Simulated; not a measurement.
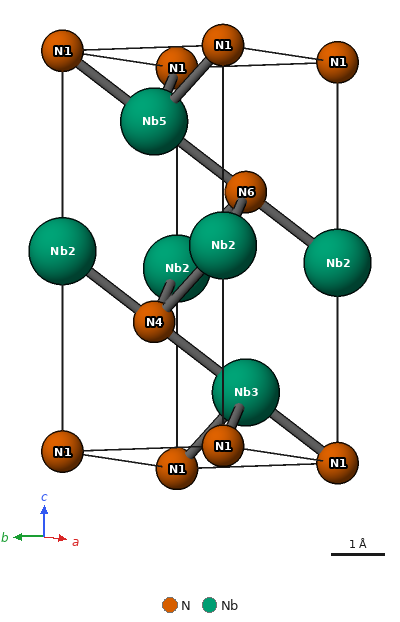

The structure (ball-and-stick view of the cell of the calculation, seen at an oblique angle; atoms are numbered from 1 in the order of the input).

Run report: NbN, single-point calculation

System: NbN (Fm-3m, 6 atoms in the cell).
Method: DFT PBE, scalar-relativistic, plane waves, PAW, no spin polarisation.

The structure derives from an entry of the Crystallography Open Database. It belongs to a series of runs on one base structure; here: bulk in the cell of the (1 1 1) plane. Figures and captions count atoms from 1; the log counts them from 0 in places.

### Input
```yaml
crystal:
  lattice:
    - [3.1265030848, 0.0, 0.0]
    - [-1.5632515424, 2.7076310965, 0.0]
    - [0.0, 0.0, 7.658337237]
  atoms:
    - { symbol: "N", position: [0.0, 0.0, 0.0] }
    - { symbol: Nb, position: [0.0, 0.0, 0.5] }
    - { symbol: Nb, position: [0.6666666667, 0.3333333333, 0.1666666667] }
    - { symbol: "N", position: [0.3333333333, 0.6666666667, 0.3333333333] }
    - { symbol: Nb, position: [0.3333333333, 0.6666666667, 0.8333333333] }
    - { symbol: "N", position: [0.6666666667, 0.3333333333, 0.6666666667] }
basis:
  ecutwfc: 420
kpoints:
  mp_grid: { grid: [12, 12, 6] }
hamiltonian:
  xc: pbe
scf:
  occupations: { method: gaussian, width: 0.1 }
output:
  forces: true
  stress: true
  eigenvalues: true
```

Command:
```bash
dft run input.yaml --threads 2 --pin off --max-ram 5120MiB --backend cpu --events-out ev --progress --plain --runs-dir out
```

### Log
```
Engine: dft, x86_64-unknown-linux-gnu
Pseudopotentials: kind: paw
Pseudopotential: N, paw, valence charge 5, recommended cutoff 420 eV (normal), N.paw
Pseudopotential: Nb, paw, valence charge 13, recommended cutoff 420 eV (normal), Nb.paw
Functional definition: PBE
  parameter kappa = 0.804
  parameter beta = 0.06672455060314922
  exchange = pbe_x(kappa = kappa, mu = beta*pi^2/3)
  correlation = pbe_c(beta = beta)
Crystal: 6 atoms, lattice volume = 64.831 Å³
Basis set: ecut = 420 eV, 1249 PW (Γ), exchange–correlation on 48×48×108 points (8 copies of the dense FFT grid, shifted against one another)
Bands: 33, of which v1, the nominal top of the filled ones, is band 27 counted from 1 (26 counted from 0)
Symmetry: 36 space group operations
Space group: Fm-3m (ITA 225), of the structure as read, at distance tolerance 4.0e-5 Å
k-points: 100 of 864
Non-local potential: N, projectors of the file, l = 0: 2, l = 1: 2, l = 2: 1
Non-local potential: Nb, projectors of the file, l = 0: 3, l = 1: 2, l = 2: 2, l = 3: 1
PAW form: soft (Blöchl's): semilocal exchange-correlation on the pseudo side does not see the compensation charge
PAW one-centre angular grid: N, 110 points (default); XC on 64 Gauss nodes
PAW one-centre angular grid: Nb, 590 points (default); XC on 64 Gauss nodes
Initial density: superposition of atomic densities (neutral atoms: chi_scale 0, normalization atom), corrected by the library's trained network
Initial wavefunctions: pseudopotential atomic-orbital guess
Functional: x = pbe(κ = 0.804, μ = 0.2195149727645171), c = pbe(β = 0.06672455060314922)
SCF iter   1: F=—  HF=-14814.635620 eV  |F-HF|=—  |Δ(HF+E_count)|=         —  Δρ=2.04e-3  dr2=1.12e-3  ethr=1.77e-3  ⟨swp⟩=5.1  Hψ=12928  notcnv=0
preconditioner: auto → Kerker (q_TF=auto, 2.646 Å⁻¹)  [metal: Δε(μ)=0.004 eV  Ē_g=8.683 eV  σ=0.100 eV  W_gap=0.02  n_scr=24 (ndim 8)  ℏωp=25.3 eV  f_vac=0.000  D(μ)=3.53/eV (n_scr^D=36)]
SCF iter   2: F=—  HF=-14814.635003 eV  |F-HF|=—  |Δ(HF+E_count)|=   6.17e-4  Δρ=1.21e-3  dr2=4.51e-4  ethr=2.07e-6  ⟨swp⟩=2.0  Hψ=6230  notcnv=0
SCF iter   3: F=—  HF=-14814.635262 eV  |F-HF|=—  |Δ(HF+E_count)|=   2.59e-4  Δρ=2.62e-4  dr2=4.59e-5  ethr=8.36e-7  ⟨swp⟩=2.0  Hψ=4428  notcnv=0
SCF iter   4: F=—  HF=-14814.635292 eV  |F-HF|=—  |Δ(HF+E_count)|=   2.96e-5  Δρ=7.90e-5  dr2=3.87e-6  ethr=8.50e-8  ⟨swp⟩=2.0  Hψ=4502  notcnv=0
iter 5 did not close the SCF: its close was put off for the readings that it lacked (scf_convergence_deferred on its scf_iter line)
SCF iter   5: F=-14814.635292 eV  HF=-14814.635292 eV  |F-HF|=3.01e-8  |Δ(HF+E_count)|=   7.37e-8  Δρ=1.45e-5  dr2=8.21e-8  ethr=7.17e-9  ⟨swp⟩=2.1  Hψ=4209  notcnv=0
SCF iter   6: F=-14814.635292 eV  HF=-14814.635292 eV  |F-HF|=1.26e-9  |Δ(HF+E_count)|=   3.95e-8  Δρ=2.08e-6  dr2=1.13e-9  ethr=1.52e-10  ⟨swp⟩=4.2  Hψ=12275  notcnv=0
SCF 1 converged in 6 iterations: F = -14814.635292 eV  dr2 = 1.13e-9
  greatest PAW one-centre occupation: 0.998 electrons in one spin orbital (limit 2), on the Nb atom at site 4 (counted from 0), in its partial waves of l = 0
```

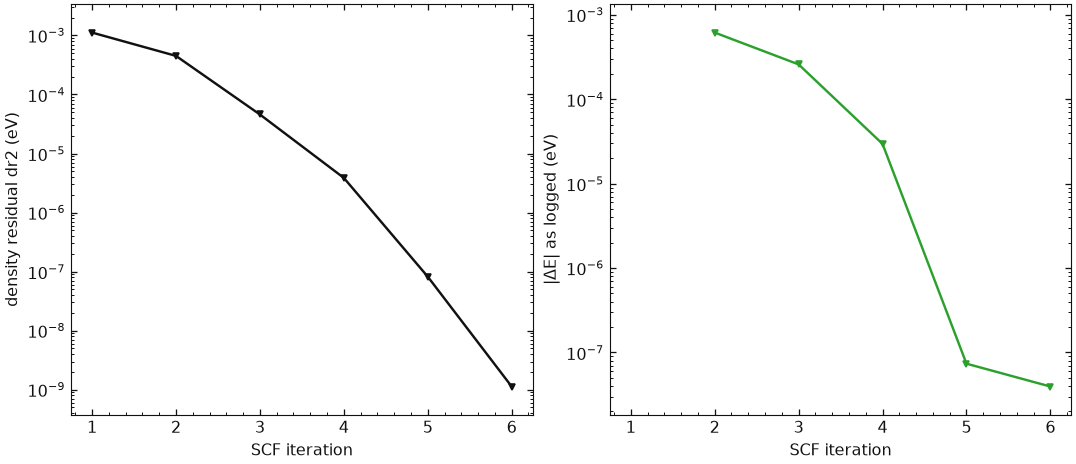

Convergence of the self-consistent field: density residual dr2 and size of the energy change against the SCF iteration. The residual falls at every step.

```
SCF converged after 6 iterations
Free energy (F): -14814.635292 eV
Harris-Foulkes:  -14814.635292 eV  (|F-HF|=1.26e-9)
Internal energy: -14814.617597 eV  (E = F + TS)
E sigma→0 (E₀):  -14814.626444 eV
Entropy (-TS):   -0.017695 eV (-2.949 meV/atom)
Fermi energy:    20.149562 eV
--- Per-component energies (eV) ---
  E_band       = -50.800486
  E_kinetic    = 1582.439984
  E_local      = -2206.727116  (includes V_loc(G=0)·N_el)
  E_nonlocal   = 491.154592
  E_hartree    = 666.390006
  E_xc         = -710.798936
  E_vxc        = -873.638683  (∫ρ·V_xc dr)
  E_paw        = -9599.959863  (= ΣΔE_a)
  E_vpaw       = -376.809468  (= ΣTr[D̂ρ^β])
  E_aug_tail   = 0.000261  (compensation charges beyond the density's cutoff)
  E_ewald      = -5037.116525
  E_smearing   = -0.017695  (= −TS)
  E_closure    = -0.000000  (closes the sum)
  Σ components = -14814.635292   (vs F -14814.635292, Δ=0.00e0)
--- Forces (eV/Å), atoms counted from 1 ---
  atom   1  N      0.00000000     0.00000000     0.00000000
  atom   2  Nb     0.00000000     0.00000000     0.00000000
  atom   3  Nb     0.00000000     0.00000000    -0.00000000
  atom   4  N      0.00000000     0.00000000     0.00000000
  atom   5  Nb     0.00000000     0.00000000     0.00000000
  atom   6  N     -0.00000000    -0.00000000     0.00000000
  max |Σ_I F_I| component: 9.27e-27 eV/Å
--- Stress (GPa, compression-positive) ---
        0.197787       0.000000      -0.000000
       -0.000000       0.197787       0.000000
       -0.000000      -0.000000      -0.451933
  P = ⅓ Tr σ = -0.0188 GPa (-0.188 kbar)
--- Band table (eV; the first three rows and the last of 100) ---
  k-point 0: bands = ["-36.2254", "-36.1318", "-36.1318", "-12.6653", "-12.6653", "-11.9735", "-11.9735", "-11.9735", "-11.9735", "-11.9108", "-11.9082", "-11.9082", "2.6754", "4.4161", "4.4161", "12.2970", "12.2970", "13.7823", "13.7823", "13.7823", "13.7823", "16.8842", "16.8842", "16.8850", "18.2085", "18.2097", "18.2097", "20.0300", "20.0300", "20.4754", "20.4754", "20.5487", "20.5487"]
  k-point 1: bands = ["-36.2217", "-36.1524", "-36.1150", "-12.7900", "-12.5090", "-11.9849", "-11.9849", "-11.9594", "-11.9594", "-11.9431", "-11.9108", "-11.9108", "2.7407", "4.0059", "4.7757", "11.7005", "13.0454", "13.4770", "13.4770", "14.2017", "14.2017", "16.5017", "16.5935", "16.5935", "18.3282", "18.3282", "18.4189", "19.9139", "19.9769", "19.9769", "20.3482", "20.3482", "21.0746"]
  k-point 2: bands = ["-36.2110", "-36.1741", "-36.1040", "-12.8700", "-12.3382", "-12.0351", "-11.9924", "-11.9924", "-11.9443", "-11.9443", "-11.9185", "-11.9185", "2.9298", "3.5945", "5.0279", "11.3084", "13.2917", "13.2917", "13.8984", "14.7250", "14.7250", "15.7123", "15.9886", "15.9886", "18.5924", "18.5924", "18.7580", "19.4326", "19.4326", "19.4599", "21.1188", "21.1188", "21.4570"]
  k-point 99: bands = ["-36.0696", "-36.0696", "-36.0696", "-12.6359", "-12.6359", "-12.6359", "-12.3617", "-12.3617", "-12.3617", "-12.1466", "-12.1466", "-12.1466", "4.2510", "4.2510", "4.2510", "12.8265", "12.8265", "12.8265", "14.0349", "14.0349", "14.0349", "14.0791", "14.0791", "14.0791", "20.1004", "20.1004", "20.1004", "20.3840", "20.3840", "20.3840", "22.5615", "22.5615", "22.5615"]
```

### Summary

```csv
quantity,value
outcome,converged
space group (tolerance 0.01 Å),Fm-3m (225)
electrons treated,54
free energy,−14814.6353 eV
Fermi energy,20.150 eV
gap on the k-point mesh,none (metallic)
pressure,−0.02 GPa
largest force (length of the vector),under 0.001 eV/Å
hardware,"2 threads of AMD EPYC (Zen 3), 32 GiB of memory available, shared host"
wall time,4.5 s (CPU time 8.8 s)
peak memory,0.49 GiB
```
